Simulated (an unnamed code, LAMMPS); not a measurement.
# Amorphous poly(p-phenylene) (as short chains C26H22) at 500 K (144 atoms): cost and accuracy of settings

Aim: see how far forces, energy, pressure and gap of amorphous poly(p-phenylene) (as short chains C26H22) at 500 K (144 atoms) move when the settings change, and what each change costs. A setting counts as converged where the r.m.s. difference of forces stays under 1 % of the r.m.s. force.

Calculated with the unnamed code; Kohn-Sham DFT, PBE+D3(BJ), PAW (set soft_2), plane waves.

### 1. Starting point

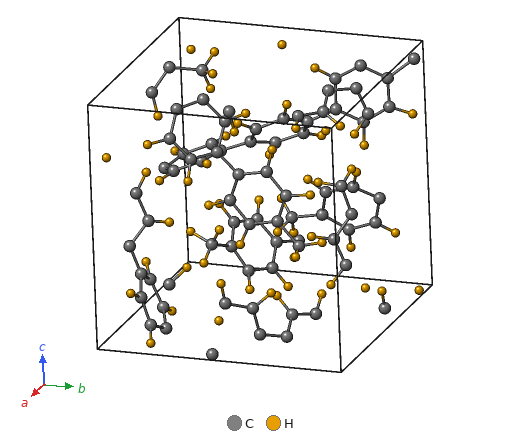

Start, viewed slightly off an axis; carbon grey, hydrogen orange. Bonds to atoms that aren't drawn are left out.

The cell holds 144 atoms: 78 C and 66 H. Cell: a = 11.754 Å, b = 11.754 Å, c = 11.754 Å, α = 90.0°, β = 90.0°, γ = 90.0°. 3 poly(p-phenylene) chains of 4 units with methyl end groups placed at random, at 1.03 g/cm³; overlaps pushed apart, then 20 ps at 800 K with MMFF94 bonds, angles, torsions, charges and radii (Halgren, J. Comput. Chem. 17, 490 (1996)) in harmonic and 12-6 forms. Snapshot after 30 ps at 500 K and fixed volume.

Before any run, some limits are plain. The network of contacts between molecules at the start is that of the classical potential that made the cell, and needn't be the one that DFT or experiment would give. The density was typed from a rule of thumb and may lie off the real one at this temperature. Only the Γ point is sampled, in a cell whose shortest periodic width is 12 Å.

### 2. How the cell was made

A classical potential supplies the starting structure, since it reaches far longer times than DFT.

This step: classical MD, MMFF94 bonds, angles, torsions, charges and radii (Halgren, J. Comput. Chem. 17, 490 (1996)) in harmonic and 12-6 forms; charges of ions scaled by 0.8 (LAMMPS 22 Jul 2025 - Update 4).

The input, in.lmp:

```
# amorphous poly(p-phenylene)
units real
atom_style full
boundary p p p
bond_style harmonic
angle_style harmonic
dihedral_style opls
improper_style harmonic
special_bonds lj 0 0 0.5 coul 0 0 0.75
read_data data.lmp
neigh_modify delay 0 every 1 check yes one 4000
comm_modify cutoff 12.0
timestep 0.5
thermo_style custom step time temp pe press density
thermo_modify norm yes
# push overlapping molecules apart
pair_style soft 2.6
pair_coeff * * 0.0
variable a equal ramp(1,60)
fix ad all adapt 1 pair soft a * * v_a
velocity all create 800 808828 mom yes dist gaussian
fix lim all nve/limit 0.03
fix lan all langevin 800 800 50 808829 zero yes
thermo 1000
run 3000 post no
unfix ad
pair_style lj/cut/coul/long 9.0
pair_modify mix arithmetic tail yes
pair_coeff 1 1 0.0678 3.3680   # C
pair_coeff 2 2 0.0678 3.5860   # C
pair_coeff 3 3 0.0216 2.5400   # H
kspace_style pppm 1.0e-4
thermo 100
minimize 1e-5 1e-3 300 3000
# [... 15 lines left out ...]
compute msd all msd com yes
thermo 7500
fix md all nvt temp 500 500 100
run 30000 post no
print "== T500: mean square displacement over the hold $(c_msd[4]:%.2f) A^2"
unfix md
uncompute msd
write_dump all custom T500.dump id type xs ys zs modify sort id
```

On the command line:

```sh
lmp -in in.lmp -log none -nocite
```

Numbers of over 12 decimals in the logs are rounded to 6 here.

Log:

```text
LAMMPS (22 Jul 2025 - Update 4)
Reading data file ...
  orthogonal box = (0 0 0) to (11.75411 11.75411 11.75411)
  144 atoms
  orthogonal box = (0 0 0) to (11.75411 11.75411 11.75411)
  153 bonds
  252 angles
  360 dihedrals
  72 impropers
   Step          Time           Temp          PotEng         Press         Density
         0   0              800            1.4636755     -24294.758      1.0260011
      1000   500            697.12074      2.826004       26893.415      1.0260011
      2000   1000           664.94352      2.9757015      14478.976      1.0260011
      3000   1500           664.75861      2.6780597      24442.168      1.0260011
PPPM initialization ...
  G vector (1/distance) = 0.26364098
  grid = 5 5 5
  estimated relative force accuracy = 1.6840168e-05
   Step          Time           Temp          PotEng         Press         Density
[... 14 lines left out ...]
      2000   1000           673.96825      2.4142232      22045.962      1.0260011
   Step          Time           Temp          PotEng         Press         Density
      2000   1000           673.96825      2.4142232      22045.962      1.0260011
[... 5 lines left out ...]
   Step          Time           Temp          PotEng         Press         Density
[... 4 lines left out ...]
   Step          Time           Temp          PotEng         Press         Density
[... 2 lines left out ...]
     52500   51500          459.48175      1.7534379      7728.024       1.0260011
     60000   59000          462.48876      1.7989117      5311.8635      1.0260011
     67500   66500          495.97837      1.8926384      18975.493      1.0260011
     72000   71000          476.13772      1.8189011      2607.8315      1.0260011
== T500: mean square displacement over the hold 3.39 A^2
```

The input also reads data.lmp (atoms, bonds and types; not printed here).

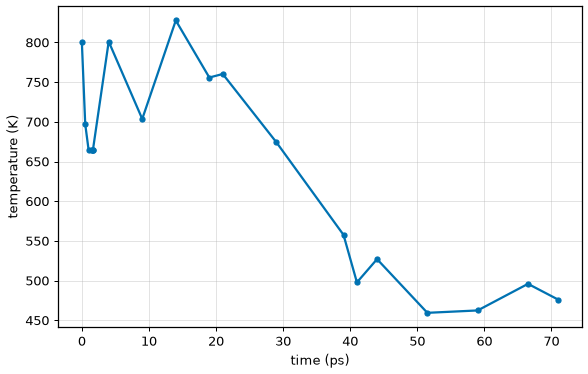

Temperature, plotted against time.

### 3. Plane-wave single point

This run is the reference for what follows, at a cutoff of 420 eV.

The input, input.yaml:

```yaml
crystal:
  lattice:
    - [11.75411, 0.0, 0.0]
    - [0.0, 11.75411, 0.0]
    - [0.0, 0.0, 11.75411]
  atoms:
    - { symbol: C, position: [0.44434, 0.27204, 0.25708] }
    - { symbol: C, position: [0.3289, 0.30825, 0.21085] }
    - { symbol: C, position: [0.23264, 0.2845, 0.27246] }
    - { symbol: C, position: [0.13338, 0.34185, 0.25429] }
    - { symbol: C, position: [0.12125, 0.41329, 0.16418] }
    - { symbol: C, position: [0.21538, 0.42807, 0.0931] }
    - { symbol: C, position: [0.32292, 0.37173, 0.11456] }
    - { symbol: C, position: [0.01224, 0.46201, 0.13487] }
    - { symbol: C, position: [0.97976, 0.4651, 0.01635] }
    - { symbol: C, position: [0.88923, 0.53804, 0.985] }
    - { symbol: C, position: [0.83507, 0.60816, 0.05935] }
    - { symbol: C, position: [0.8642, 0.59397, 0.17564] }
    - { symbol: C, position: [0.94521, 0.513, 0.21672] }
    - { symbol: C, position: [0.74859, 0.68476, 0.02667] }
    - { symbol: C, position: [0.7574, 0.76964, 0.94071] }
    - { symbol: C, position: [0.66596, 0.83913, 0.93241] }
    - { symbol: C, position: [0.55928, 0.82137, 0.97959] }
    - { symbol: C, position: [0.54804, 0.72966, 0.05259] }
    - { symbol: C, position: [0.64216, 0.66873, 0.07754] }
    - { symbol: C, position: [0.46955, 0.90175, 0.96425] }
    - { symbol: C, position: [0.4155, 0.96283, 0.04994] }
    - { symbol: C, position: [0.33687, 0.04873, 0.03297] }
    - { symbol: C, position: [0.3162, 0.07614, 0.91715] }
    - { symbol: C, position: [0.37522, 0.02313, 0.83032] }
    - { symbol: C, position: [0.44756, 0.93766, 0.85582] }
    - { symbol: C, position: [0.2682, 0.19192, 0.89888] }
    - { symbol: H, position: [0.42595, 0.17978, 0.29404] }
    - { symbol: H, position: [0.4734, 0.3168, 0.33056] }
    - { symbol: H, position: [0.51671, 0.26451, 0.20533] }
    - { symbol: H, position: [0.24323, 0.23196, 0.34744] }
    - { symbol: H, position: [0.0574, 0.32304, 0.30439] }
    - { symbol: H, position: [0.20391, 0.48586, 0.0183] }
    [... 106 atom lines left out ...]
    - { symbol: H, position: [0.6921, 0.11019, 0.62492] }
    - { symbol: H, position: [0.90845, 0.86459, 0.51097] }
    - { symbol: H, position: [0.89784, 0.93271, 0.31632] }
    - { symbol: H, position: [0.88302, 0.02288, 0.74472] }
    - { symbol: H, position: [0.83636, 0.87278, 0.70764] }
    - { symbol: H, position: [0.75313, 0.97987, 0.74208] }
kpoints:
  mp_grid: { grid: [1, 1, 1] }
hamiltonian:
  xc: pbe
  dispersion: d3bj
scf:
  occupations: { method: fixed }
output:
  forces: true
  stress: true
  populations: true
  dos:
    method: { smearing: { sigma: 0.1 } }
    de: 0.1
    projected: { site_lists: { C: [C], H: [H] } }
  eigenvalues: true
  write_density: true
  write_potential: true
  volumetric_format: npy
  elf: true
```

On the command line:

```sh
dft run input.yaml --threads 4 --pin off --max-ram 8192MiB --backend cpu --events-out ev --progress --plain --runs-dir out
```

Log:

```text
Engine: dft, aarch64-unknown-linux-gnu
Pseudopotentials: kind: paw
Pseudopotential: C, paw, valence charge 4, recommended cutoff 420 eV (normal), C.paw
Pseudopotential: H, paw, valence charge 1, recommended cutoff 420 eV (normal), H.paw
[... 5 lines on functional and potentials left out ...]
Crystal: 144 atoms, lattice volume = 1623.937 Å³
Basis set: ecut = 420 eV, 31559 PW (Γ), exchange–correlation on 160×160×160 points (8 copies of the dense FFT grid, shifted against one another)
Bands: 333, of which v1, the nominal top of the filled ones, is band 189 counted from 1 (188 counted from 0)
Symmetry: 1 space group operations
Space group: P1 (ITA 1), of the structure as read, at distance tolerance 1.2e-4 Å
k-points: 1
[... 5 lines on functional and potentials left out ...]
Initial density: superposition of atomic densities (neutral atoms: chi_scale 0, normalization atom), corrected by the library's trained network
Initial wavefunctions: pseudopotential atomic-orbital guess
Functional: x = pbe(κ = 0.804, μ = 0.219515), c = pbe(β = 0.066725)
SCF iter   1: F=—  HF=-20625.063703 eV  |F-HF|=—  |Δ(HF+E_count)|=         —  Δρ=3.74e-3  dr2=3.40e-1  ethr=1.77e-3  ⟨swp⟩=5.0  Hψ=1157  notcnv=0  defer=141
preconditioner: auto → Resta (q_TF=auto, 2.140 Å⁻¹)  ε∞=2.4  [insulator: Δε(μ)=3.044 eV  Ē_g=14.915 eV  n_scr=256 (ndim 8)  ℏωp=17.9 eV  f_vac=0.244  ε∞_Penn≈2.4]
SCF iter   2: F=—  HF=-20625.032699 eV  |F-HF|=—  |Δ(HF+E_count)|=   3.10e-2  Δρ=1.92e-3  dr2=6.21e-2  ethr=9.01e-5  ⟨swp⟩=3.0  Hψ=574  notcnv=0  defer=142
SCF iter   3: F=—  HF=-20625.045108 eV  |F-HF|=—  |Δ(HF+E_count)|=   1.24e-2  Δρ=7.03e-4  dr2=1.14e-2  ethr=1.64e-5  ⟨swp⟩=3.0  Hψ=319  notcnv=0  defer=142
SCF iter   4: F=—  HF=-20625.046885 eV  |F-HF|=—  |Δ(HF+E_count)|=   1.78e-3  Δρ=2.20e-4  dr2=1.45e-3  ethr=3.03e-6  ⟨swp⟩=2.0  Hψ=348  notcnv=0  defer=142
SCF iter   5: F=—  HF=-20625.047028 eV  |F-HF|=—  |Δ(HF+E_count)|=   1.43e-4  Δρ=9.25e-5  dr2=2.17e-4  ethr=3.83e-7  ⟨swp⟩=2.0  Hψ=373  notcnv=0  defer=142
SCF iter   6: F=—  HF=-20625.047063 eV  |F-HF|=—  |Δ(HF+E_count)|=   3.57e-5  Δρ=3.56e-5  dr2=3.06e-5  ethr=5.75e-8  ⟨swp⟩=2.0  Hψ=346  notcnv=0  defer=141
SCF iter   7: F=—  HF=-20625.047253 eV  |F-HF|=—  |Δ(HF+E_count)|=   1.89e-4  Δρ=1.09e-5  dr2=3.00e-6  ethr=8.10e-9  ⟨swp⟩=2.0  Hψ=483  notcnv=0  defer=140
SCF iter   8: F=—  HF=-20625.047252 eV  |F-HF|=—  |Δ(HF+E_count)|=   1.71e-7  Δρ=4.13e-6  dr2=4.19e-7  ethr=7.94e-10  ⟨swp⟩=2.0  Hψ=359  notcnv=0  defer=140
SCF iter   9: F=-20625.047252 eV  HF=-20625.047252 eV  |F-HF|=3.22e-8  |Δ(HF+E_count)|=   3.71e-8  Δρ=1.60e-6  dr2=7.01e-8  ethr=2.65e-11  ⟨swp⟩=23.0  Hψ=3403  notcnv=0
SCF 1 converged in 9 iterations: F = -20625.047252 eV  dr2 = 7.01e-8
  greatest PAW one-centre occupation: 0.695 electrons in one spin orbital (limit 2), on the C atom at site 119 (counted from 0), in its partial waves of l = 0
WARN: The input density's exchange-correlation potential varies sharply where the density is thin. Do not read a vacuum level from v_tot or v_xc, or from such a field of the output density. On a cell that repeats whose density bears no net charge and no dipole along the vacuum's axis use v_es (v_loc + v_h of the components); [...]
SCF converged after 9 iterations
Free energy (F): -20625.047252 eV
Harris-Foulkes:  -20625.047252 eV  (|F-HF|=3.22e-8)
Internal energy: -20625.047252 eV  (E = F + TS)
E sigma→0 (E₀):  -20625.047252 eV
Fermi energy:    -0.019022 eV
--- Per-component energies (eV) ---
  E_band       = -2646.525860
  E_kinetic    = 8027.322773
  E_local      = -25158.748431  (includes V_loc(G=0)·N_el)
  E_nonlocal   = 2262.817503
  E_hartree    = 9102.746769
  E_xc         = -4340.147664
  E_vxc        = -5400.279381  (∫ρ·V_xc dr)
  E_paw        = -7791.393013  (= ΣΔE_a)
  E_vpaw       = -583.039350  (= ΣTr[D̂ρ^β])
  E_aug_tail   = -0.089900  (compensation charges beyond the density's cutoff)
  E_ewald      = -2718.177544
  E_disp       = -9.377746  (pairwise vdW)
  E_smearing   = -0.000000  (= −TS)
  E_closure    = 0.000000  (closes the sum)
  Σ components = -20625.047252   (vs F -20625.047252, Δ=0.00e0)
--- Forces (eV/Å), atoms counted from 1 ---
  atom   1  C     -2.35515870    -3.29550279     1.42912141
  atom   2  C      2.79953729    -0.41323513     0.28667795
  atom   3  C      0.10506461    -0.22439039     1.53238684
  atom   4  C     -1.03617739    -1.30112904     1.16310786
  atom   5  C      0.58440542     0.04979028    -1.58121595
  atom   6  C      1.26683753    -0.02375533    -1.04682183
  atom   7  C     -1.36183099     3.18422822    -1.37352930
  atom   8  C     -0.02553281    -0.55027092    -2.29188262
  atom   9  C      0.13290708     1.33389847    -0.00831616
  atom  10  C      1.24055376    -1.25427560    -2.22537042
  atom  11  C      1.43926400    -1.02588292     2.48710381
  atom  12  C      0.34659592     0.00631138     0.88049093
  atom  13  C     -1.47164279     1.97629388    -1.81928841
  atom  14  C     -1.84405047     0.36798465    -1.05097493
[...]
atom 143  H      0.92319119    -0.37973718     0.27257915
  atom 144  H     -3.05782047     0.57113203     1.54605686
  max |Σ_I F_I| component: 7.22e-5 eV/Å
--- Stress (GPa, compression-positive) ---
        1.654303      -1.840297      -0.153934
       -1.840298       4.395431      -0.185132
       -0.153934      -0.185132       3.416795
  P = ⅓ Tr σ = 3.1555 GPa (31.555 kbar)
--- Band table (eV) ---
  k-point 0: bands = ["-16.9212", "-16.8366", "-16.8192", "-16.7676", [... 317 levels ...], "10.9180", "10.9310", "10.9351", "10.9835", "11.0375", "11.0800", "11.1098", "11.1565", "11.1980", "11.2528", "11.2976", "11.3143"]
--- Löwdin populations: 144 sites ---
  site symbol       q [e]
     0      C      4.4664
     1      C      3.9391
     2      C      4.1328
[...]
143      H      0.7873
  spilling = 0.012222 (of n_electrons = 378.000000)
```

Run time: 19 s. Hardware: 4 threads of Arm Neoverse V2, shared host; peak memory 1.7 GiB; 74 s of CPU time.

The program notes that the exchange-correlation potential is rough where the density is thin.

Read from the output:

```yaml
free_energy: -20625.0473 eV
free_energy_per_atom: -143.2295 eV/atom
scf_cycles: 9
pressure: 3.156 GPa
r_m_s_force_component: 1.123 eV/Å
longest_force: 4.479 eV/Å
fermi_energy: -0.01902 eV
spacing_of_highest_filled_and_lowest_empty_level: 3.002 eV
spilling_of_the_projection: 0.01222
```

The r.m.s. force component of 1.1 eV/Å and the pressure of 3.2 GPa set the scale for the differences below.

### 4. Functional RPBE+D3(BJ)

This functional strengthens the gradient correction of exchange, which tends to weaken binding against PBE. Besides, the parameters of the dispersion term change with the functional.

This step: Kohn-Sham DFT, RPBE+D3(BJ), PAW (set soft_2), plane waves (unnamed code).

input.yaml, the sections that differ from step 3:

```yaml
hamiltonian:
  xc: rpbe
  dispersion: d3bj
output:
  forces: true
  stress: true
  populations: intrinsic
  dos:
    method: { smearing: { sigma: 0.08 } }
    de: 0.1
    projected: { site_lists: { C: [C], H: [H] } }
  eigenvalues: true
# crystal, kpoints, scf: as in step 3
```

Log:

```text
[...]
Crystal: 144 atoms, lattice volume = 1623.937 Å³
Basis set: ecut = 420 eV, 31559 PW (Γ), exchange–correlation on 160×160×160 points (8 copies of the dense FFT grid, shifted against one another)
Bands: 333, of which v1, the nominal top of the filled ones, is band 189 counted from 1 (188 counted from 0)
Symmetry: 1 space group operations
[...]
k-points: 1
[...]
SCF iter   1: F=—  HF=-20756.577094 eV  |F-HF|=—  |Δ(HF+E_count)|=         —  Δρ=5.21e-3  dr2=4.25e-1  ethr=1.77e-3  ⟨swp⟩=5.0  Hψ=1163  notcnv=0  defer=141
[...]
SCF iter   8: F=—  HF=-20756.551949 eV  |F-HF|=—  |Δ(HF+E_count)|=   1.23e-6  Δρ=3.92e-6  dr2=4.64e-7  ethr=7.02e-10  ⟨swp⟩=2.0  Hψ=346  notcnv=0  defer=140
SCF iter   9: F=-20756.551949 eV  HF=-20756.551949 eV  |F-HF|=6.00e-8  |Δ(HF+E_count)|=   1.05e-7  Δρ=1.49e-6  dr2=6.31e-8  ethr=2.65e-11  ⟨swp⟩=18.0  Hψ=2594  notcnv=0
SCF 1 converged in 9 iterations: F = -20756.551949 eV  dr2 = 6.31e-8
[...]
SCF converged after 9 iterations
Free energy (F): -20756.551949 eV
[...]
Internal energy: -20756.551949 eV  (E = F + TS)
E sigma→0 (E₀):  -20756.551949 eV
Fermi energy:    0.098738 eV
[...]
Σ components = -20756.551949   (vs F -20756.551949, Δ=0.00e0)
--- Forces (eV/Å), atoms counted from 1 ---
  atom   1  C     -2.23198522    -3.35864609     1.49152035
  atom   2  C      2.81333357    -0.40495865     0.28058345
  atom   3  C      0.15566338    -0.37089896     1.67806736
  atom   4  C     -1.17602913    -1.31261094     1.26495556
[...]
atom 144  H     -3.04268964     0.56963023     1.50990689
  max |Σ_I F_I| component: 6.00e-5 eV/Å
--- Stress (GPa, compression-positive) ---
        1.868925      -1.971922      -0.142973
       -1.971923       4.765088      -0.220174
       -0.142973      -0.220174       3.748455
  P = ⅓ Tr σ = 3.4608 GPa (34.608 kbar)
--- Band table (eV) ---
[...]
--- intrinsic populations: 144 sites ---
  site symbol       q [e]
     0      C      4.5166
     1      C      3.9806
     2      C      4.1790
[...]
143      H      0.8032
  spilling = 0.000000 (of n_electrons = 378.000000)
```

Run time: 18 s. Hardware: 4 threads; peak memory 1.7 GiB.

Forces differ from the reference by 62 meV/Å r.m.s., 5.5 % of their size; the pressure by +0.31 GPa and the gap by +0.023 eV.

### 5. R2SCAN+rVV10 (500 eV)

The model changes to r2SCAN+rVV10: the semilocal functional is swapped along with the treatment of dispersion, so the differences belong to both. Besides, the cutoff goes from 420 to 500 eV.

This step: Kohn-Sham DFT, r2SCAN+rVV10, PAW (set soft_2), plane waves (unnamed code).

input.yaml, the sections that differ from step 4:

```yaml
hamiltonian:
  xc: r2scan
  dispersion: rvv10
output:
  forces: true
  stress: true
  populations: true
  dos:
    method: { smearing: { sigma: 0.15 } }
    de: 0.1
    projected: { site_lists: { C: [C], H: [H] } }
  eigenvalues: true
# crystal, kpoints, scf: as in step 4
```

Log:

```text
[...]
Crystal: 144 atoms, lattice volume = 1623.937 Å³
Basis set: ecut = 500 eV, 41347 PW (Γ), exchange–correlation on 384×384×384 points (64 copies of the dense FFT grid, shifted against one another)
Bands: 333, of which v1, the nominal top of the filled ones, is band 189 counted from 1 (188 counted from 0)
Symmetry: 1 space group operations
[...]
k-points: 1
[... 3 lines on functional and potentials left out ...]
rVV10 density: all electrons in the spheres
[...]
SCF iter   1: F=—  HF=-20658.141931 eV  |F-HF|=—  |Δ(HF+E_count)|=         —  Δρ=6.18e-3  dr2=4.02e-1  dr2_τ=1.67e1  ethr=1.77e-3  ⟨swp⟩=5.0  Hψ=1160  notcnv=0  defer=141
[...]
SCF iter   9: F=—  HF=-20657.450327 eV  |F-HF|=—  |Δ(HF+E_count)|=   1.43e-6  Δρ=1.92e-6  dr2=1.00e-7  dr2_τ=8.36e-9  ethr=3.03e-10  ⟨swp⟩=2.0  Hψ=353  notcnv=0  defer=141
SCF iter  10: F=-20657.450328 eV  HF=-20657.450328 eV  |F-HF|=3.04e-8  |Δ(HF+E_count)|=   2.62e-7  Δρ=7.81e-7  dr2=1.94e-8  dr2_τ=1.54e-9  ethr=2.65e-11  ⟨swp⟩=18.0  Hψ=2753  notcnv=0
SCF 1 converged in 10 iterations: F = -20657.450328 eV  dr2 = 1.94e-8
[...]
SCF converged after 10 iterations
Free energy (F): -20657.450328 eV
[...]
Internal energy: -20657.450328 eV  (E = F + TS)
E sigma→0 (E₀):  -20657.450328 eV
Fermi energy:    -0.181766 eV
[...]
Σ components = -20657.450328   (vs F -20657.450328, Δ=0.00e0)
--- Forces (eV/Å), atoms counted from 1 ---
  atom   1  C     -2.27050381    -3.41408287     1.50626653
  atom   2  C      2.71274780    -0.27788646     0.20774122
  atom   3  C      0.14000664    -0.14194561     1.55901715
  atom   4  C     -1.02979067    -1.31684338     1.10820123
[...]
atom 144  H     -2.91467315     0.54289002     1.41280447
  max |Σ_I F_I| component: 1.19e-4 eV/Å
--- Stress (GPa, compression-positive) ---
        0.290404      -1.439578      -0.175772
       -1.439578       2.970025      -0.063543
       -0.175772      -0.063543       1.782674
  P = ⅓ Tr σ = 1.6810 GPa (16.810 kbar)
--- Band table (eV) ---
[...]
--- Löwdin populations: 144 sites ---
  site symbol       q [e]
     0      C      4.4615
     1      C      3.9343
     2      C      4.1340
[...]
143      H      0.7892
  spilling = 0.012228 (of n_electrons = 378.000000)
```

Elapsed: 2.2 min, on 4 threads; peak memory 4.9 GiB.

Keys that differ from the reference: hamiltonian.dispersion = "rvv10" and hamiltonian.xc = "r2scan".

Forces differ from the reference by 93 meV/Å r.m.s., 8.3 % of their size; the pressure by -1.5 GPa and the gap by +0.20 eV. It took 2.2 min and 10 cycles; the reference's time can't be set against it, since the two runs asked for unlike analyses.

(Part 1 of 3 ends here.)

[Logs are printed without paths, hosts, clocks, repeated set-up lines and the standing remarks that a program may print on its own settings, such as how far it seeks lower states.]

[Hosts, paths, dates, database ids (printed as entryN), source tags and the programs' standing remarks are cut or masked in the printed files.]

[The MMFF94 radii named for the starting cell were scaled by 0.96; in molecules described by MMFF94, hydrogen bound to N, O or S took a small fixed 12-6 site in their place.]
